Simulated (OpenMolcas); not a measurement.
# Tc³⁺ among point charges: CASSCF and CASPT2 levels and susceptibility

Aim: the splitting of the states of Tc³⁺ in the field of 4 point charges, its lowest levels with spin-orbit coupling and its magnetic susceptibility.

Program: OpenMolcas 26.06. Level of theory: state-averaged CASSCF and CASPT2, spin-orbit coupling by RASSI with atomic mean-field integrals. These are calculated values, not measurements, unless marked.

## (1) Starting point

- Species: Tc³⁺ (technetium, Z = 43, 40 electrons)
- Basis: ANO-RCC-VDZP [6s5p3d1f], 43 functions
- Scalar Hamiltonian: DKH2, point nucleus
- Inactive shells: 1s 2s 2p 3s 3p 3d 4s 4p
- Active space: 4 electrons in 5 orbitals (4d)
- Some configurations of this space: 4d4
- Orbitals: optimised for each spin and parity, averaged over all roots

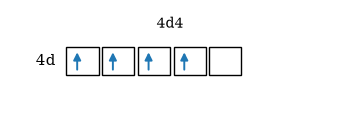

Occupation of the outer shells (arrows by Hund's rule).

The ion sits among 4 point charges of -2 e arranged as a square (D4h), 2.05 Å from the ion.

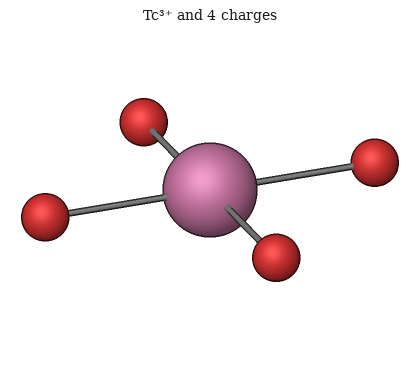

The ion and the point charges (red).

The work runs as a chain of OpenMolcas steps in one folder; each step below is one input file. Labels, J, g values, rates, χT and fits are worked out afterwards by a script from the matrices that RASSI stores. The input lists half of the charges; inversion (Group=XYZ) makes the rest.

## (2) One- and two-electron integrals

Input file a.inp:

```
&GATEWAY
Coord
1

Tc 0.0 0.0 0.0
Basis=ANO-RCC-VDZP
Group=XYZ
NoMove
AngMom=0.0 0.0 0.0
AMFI
XField
2 Angstrom 0
2.050000 0.000000 0.000000 -2.000000
0.000000 2.050000 0.000000 -2.000000
&SEWARD
```

On the command line:

```sh
> OMP_NUM_THREADS=1 MOLCAS_MEM=1689 MOLCAS_PROJECT=a pymolcas a.inp > a.log
```

Standard output:

```text
Basis set label: TC.ANO-RCC...6S5P3D1F.

      Electronic valence basis set:
      ------------------
      Associated Effective Charge  43.000000 au
      Associated Actual Charge     43.000000 au
      Nuclear Model: Point charge

      Shell  nPrim  nBasis  Cartesian Spherical Contaminant
         s      21       6        X
         p      18       5        X
         d      13       3                 X
         f       6       1                 X
                  Relativistic Douglas-Kroll-Hess integrals:
                    - DKH order of Hamiltonian: 2
                    - DKH order of Properties : 0
                  Atomic mean-field integrals
```

## (3) CASSCF: quintets of even parity, 5 roots

Input file a.inp:

```
&RASSCF
FileOrb=start.orb
Symmetry=1
Spin=5
nActEl=4 0 0
Inactive=9 9
Ras2=5 0
CIRoot=5 5 1
SDav=5
CIMx=300
Iter=120 100
PrWF=0.3
OrbListing=Nothing
MaxOrb=0
>>> COPY $Project.JobIph JOB001
```

start.orb holds the contracted functions of the basis, ordered by shell, or the orbitals of the step before.

Standard output, cut to the lines that bear on the results:

```text
[...]
      Number of active orbitals                  5
[...]
      Spin quantum number                      2.0
[...]
      Active orbitals                            5   0
[...]
      Number of CSFs                             5
      Number of root(s) required                 5
[...]
      Convergence after 10 iterations
[...]
      Natural orbitals and occupation numbers for root  1
      sym 1:   1.000000   1.000000   1.000000   0.000000   1.000000
      Natural orbitals and occupation numbers for root  2
      sym 1:  -0.000000   1.000000   1.000000   1.000000   1.000000
      Natural orbitals and occupation numbers for root  3
      sym 1:   1.000000   0.000000   1.000000   1.000000   1.000000
::    RASSCF root number  1 Total energy:  -4287.00308568
::    RASSCF root number  2 Total energy:  -4286.96393089
::    RASSCF root number  3 Total energy:  -4286.89844101
::    RASSCF root number  4 Total energy:  -4286.89844101
::    RASSCF root number  5 Total energy:  -4286.86666256
```

## (4) CASSCF: triplets of even parity, 45 roots

Input file a.inp:

```
&RASSCF
FileOrb=start.orb
Symmetry=1
Spin=3
nActEl=4 0 0
Inactive=9 9
Ras2=5 0
CIRoot=45 45 1
SDav=45
CIMx=300
Iter=120 100
PrWF=0.3
OrbListing=Nothing
MaxOrb=0
>>> COPY $Project.JobIph JOB002
```

Standard output, cut to the lines that bear on the results:

```text
[...]
      Number of active orbitals                  5
[...]
      Spin quantum number                      1.0
[...]
      Active orbitals                            5   0
[...]
      Number of CSFs                            45
      Number of root(s) required                45
[...]
      Convergence after  8 iterations
[...]
      Natural orbitals and occupation numbers for root  1
      sym 1:   0.215821   0.965490   1.788645   0.064554   0.965490
      Natural orbitals and occupation numbers for root  2
      sym 1:   0.933519   0.185271   1.838196   0.040429   1.002585
      Natural orbitals and occupation numbers for root  3
      sym 1:   0.933519   1.002585   1.838196   0.040429   0.185271
::    RASSCF root number  1 Total energy:  -4286.93419968
::    RASSCF root number  2 Total energy:  -4286.92851935
::    RASSCF root number  3 Total energy:  -4286.92851935
[...]
::    RASSCF root number 27 Total energy:  -4286.80536979
::    RASSCF root number 28 Total energy:  -4286.79532628
::    RASSCF root number 29 Total energy:  -4286.79532628
::    RASSCF root number 30 Total energy:  -4286.79162948
```

## (5) Reference wave functions, singlets of even parity, 50 roots

Input file a.inp:

```
&RASSCF
FileOrb=start.orb
Symmetry=1
Spin=1
nActEl=4 0 0
Inactive=9 9
Ras2=5 0
CIRoot=50 50 1
SDav=50
CIMx=300
Iter=120 100
PrWF=0.3
OrbListing=Nothing
MaxOrb=0
>>> COPY $Project.JobIph JOB003
```

Standard output, cut to the lines that bear on the results:

```text
[...]
      Number of active orbitals                  5
[...]
      Spin quantum number                      0.0
[...]
      Active orbitals                            5   0
[...]
      Number of CSFs                            50
      Number of root(s) required                50
[...]
      Convergence after  6 iterations
[...]
      Natural orbitals and occupation numbers for root  1
      sym 1:   0.396411   1.568959   0.993520   0.993521   0.047590
      Natural orbitals and occupation numbers for root  2
      sym 1:   0.447657   1.242795   1.116051   1.116051   0.077446
      Natural orbitals and occupation numbers for root  3
      sym 1:   0.304878   1.021747   0.971428   1.675565   0.026382
::    RASSCF root number  1 Total energy:  -4286.89397856
::    RASSCF root number  2 Total energy:  -4286.89301697
::    RASSCF root number  3 Total energy:  -4286.89200154
[...]
::    RASSCF root number 27 Total energy:  -4286.76122160
::    RASSCF root number 28 Total energy:  -4286.76122160
::    RASSCF root number 29 Total energy:  -4286.76083263
::    RASSCF root number 30 Total energy:  -4286.75795386
```

(Continued in part 2 of 2.)

Of two timed runs behind this, the shorter took 5.5 s of wall time and the longer 20 s, on one thread (processor not recorded).
